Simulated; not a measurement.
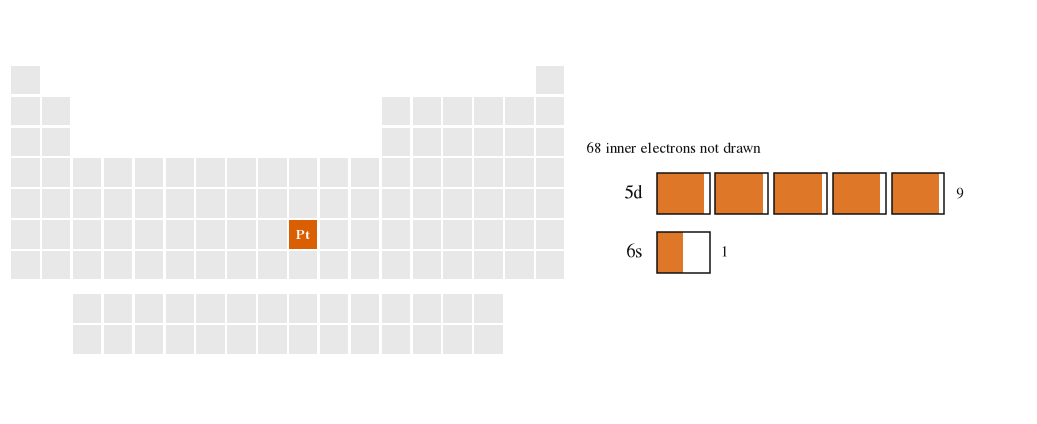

*Left, the place of platinum in the periodic table; right, the outer shells as the input fills them: a box for each of the 2l + 1 orbitals, shaded by the share of the shell that is filled, with the electron count at the right.*

# Atomic calculation for Pt

System: the neutral platinum atom in the configuration [Xe] 4f14 5d9 6s1 (high spin).
Method: scalar-relativistic Kohn-Sham, TASK exchange with Perdew-Wang LDA correlation, spin-polarised, spherical densities, finite nucleus (the in-house radial solver).

## Input file
```
Z 78
configuration [Xe] 4f14 5d9 6s1
relativity scalar-relativistic
functional task,pw
spin polarised
nucleus finite rms 5.427 fm
c 137.035999084
```

Energies in input and log are in hartree, lengths in bohr (the nuclear radius in fm).

## Log
```
1s      1   1.0000       -2884.91096923
2s      1   1.0000        -508.11833565
2p      1   3.0000        -440.44015760
3s      1   1.0000        -119.79523171
3p      1   3.0000        -100.01996732
3d      1   5.0000         -78.47189004
4s      1   1.0000         -25.98076133
4p      1   3.0000         -19.46052441
4d      1   5.0000         -11.49169252
4f      1   7.0000          -2.60972454
5s      1   1.0000          -3.88280131
5p      1   3.0000          -2.15642382
5d      1   5.0000          -0.24650482
6s      1   1.0000          -0.25056123
1s      2   1.0000       -2884.91016151
2s      2   1.0000        -508.11538434
2p      2   3.0000        -440.43768483
3s      2   1.0000        -119.79386472
3p      2   3.0000        -100.01847873
3d      2   5.0000         -78.46956753
4s      2   1.0000         -25.97776989
4p      2   3.0000         -19.45754933
4d      2   5.0000         -11.48799439
4f      2   7.0000          -2.60408929
5s      2   1.0000          -3.86613142
5p      2   3.0000          -2.13409561
5d      2   4.0000          -0.19687649
6s      2   0.0000          -0.14132832
Etot -18409.62246557459
Ekin 20520.750439727868
Encl -45747.056977916436
Eh 7168.69525179272
Exc -352.011179178744
err 4.07862887076448e-06
it 15
```

## Orbitals

| orbital | occupation | energy (eV) | ⟨r⟩ (bohr) | outer maximum (bohr) |
| --- | --- | --- | --- | --- |
| 1s up | 1 | −78502.4 | 0.01716 | 0.0106 |
| 1s down | 1 | −78502.4 | 0.01716 | 0.0106 |
| 2s up | 1 | −13826.6 | 0.07240 | 0.0612 |
| 2s down | 1 | −13826.5 | 0.07240 | 0.0612 |
| 2p up | 3 | −11985.0 | 0.06526 | 0.0506 |
| 2p down | 3 | −11984.9 | 0.06526 | 0.0506 |
| 3s up | 1 | −3259.8 | 0.1872 | 0.173 |
| 3s down | 1 | −3259.8 | 0.1872 | 0.173 |
| 3p up | 3 | −2721.7 | 0.1883 | 0.172 |
| 3p down | 3 | −2721.6 | 0.1883 | 0.172 |
| 3d up | 5 | −2135.3 | 0.1706 | 0.140 |
| 3d down | 5 | −2135.3 | 0.1706 | 0.140 |
| 4s up | 1 | −706.973 | 0.4158 | 0.390 |
| 4s down | 1 | −706.891 | 0.4158 | 0.390 |
| 4p up | 3 | −529.548 | 0.4424 | 0.410 |
| 4p down | 3 | −529.467 | 0.4424 | 0.410 |
| 4d up | 5 | −312.705 | 0.4686 | 0.418 |
| 4d down | 5 | −312.604 | 0.4686 | 0.418 |
| 5s up | 1 | −105.656 | 0.9580 | 0.871 |
| 5s down | 1 | −105.203 | 0.9571 | 0.871 |
| 4f up | 7 | −71.014 | 0.5161 | 0.385 |
| 4f down | 7 | −70.861 | 0.5156 | 0.385 |
| 5p up | 3 | −58.679 | 1.112 | 0.980 |
| 5p down | 3 | −58.072 | 1.108 | 0.979 |
| 6s up | 1 | −6.818 | 2.776 | 2.35 |
| 5d up | 5 | −6.708 | 1.690 | 1.26 |
| 5d down | 4 | −5.357 | 1.641 | 1.25 |

## Slater integrals of the outer shells (hartree)

| integral | value |
| --- | --- |
| F0(5d,5d) | 0.5408 |
| F2(5d,5d) | 0.2709 |
| F4(5d,5d) | 0.1764 |
| F0(5d,6s) | 0.3832 |
| G2(5d,6s) | 0.0993 |
| F0(5d,5p) | 0.6375 |
| F2(5d,5p) | 0.3022 |
| G1(5d,5p) | 0.3590 |
| G3(5d,5p) | 0.2200 |
| F0(5d,4f) | 0.7188 |
| F2(5d,4f) | 0.1569 |
| F4(5d,4f) | 0.0717 |
| G1(5d,4f) | 0.0508 |
| G3(5d,4f) | 0.0475 |
| G5(5d,4f) | 0.0378 |
| F0(6s,6s) | 0.3252 |
| F0(6s,5p) | 0.4088 |
| G1(6s,5p) | 0.0289 |
| F0(6s,4f) | 0.4311 |
| G3(6s,4f) | 0.0110 |

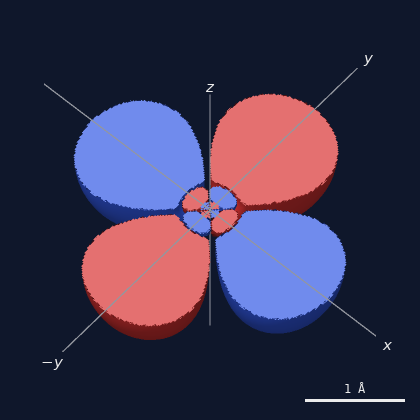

*One occupied orbital of down spin is shown. The surface of constant |ψ| that holds about 90 % of the electron is drawn, blue where ψ is positive and red where it is negative, with the half in front of the xy plane cut away and the cut face painted. The radial function comes from the spherical calculation and is multiplied by a real spherical harmonic; the overall sign is chosen so that the largest lobe of P(r) is positive; at the scalar-relativistic level it is the large component.*

It is 5d(x²−y²) of down spin. It has two nodal planes at 45° to x and y and 2 radial nodes, at r = 0.196 and 0.573 bohr. The outermost maximum of P² lies at 1.25 bohr, ⟨r⟩ = 1.64 bohr, 90 % of the charge lies within 2.59 bohr, and the eigenvalue is −5.36 eV, with 4 electrons in the shell for this spin.

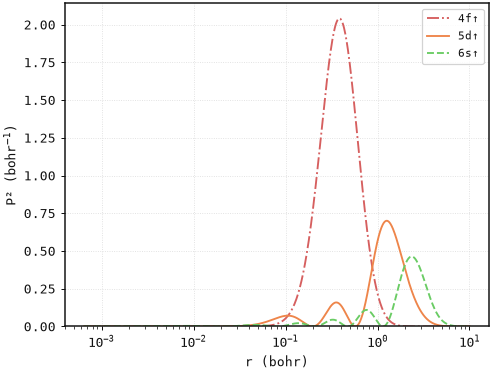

*The radial probability densities P² of 5d up, 6s up and 4f up.*

4f up: outer maximum at 0.385 bohr, ⟨r⟩ = 0.516 bohr, 0 nodes, eigenvalue −71.0 eV; 5d up: outer maximum at 1.26 bohr, ⟨r⟩ = 1.69 bohr, 2 nodes, eigenvalue −6.71 eV; 6s up: outer maximum at 2.35 bohr, ⟨r⟩ = 2.78 bohr, 5 nodes, eigenvalue −6.82 eV.

## Key numbers

```
                       quantity                      value
                        outcome                  converged
                   total energy        −18409.6225 hartree
                 kinetic energy         20520.7504 hartree
        electron–nucleus energy        −45747.0570 hartree
                 Hartree energy          7168.6953 hartree
    exchange–correlation energy        −352.011179 hartree
radius at density 0.001 e/bohr³                  4.25 bohr
                 SCF iterations                         15
                       hardware  1 CPU thread, shared host
```

The run behind this took 0.29 s of wall time on one thread (processor not recorded).
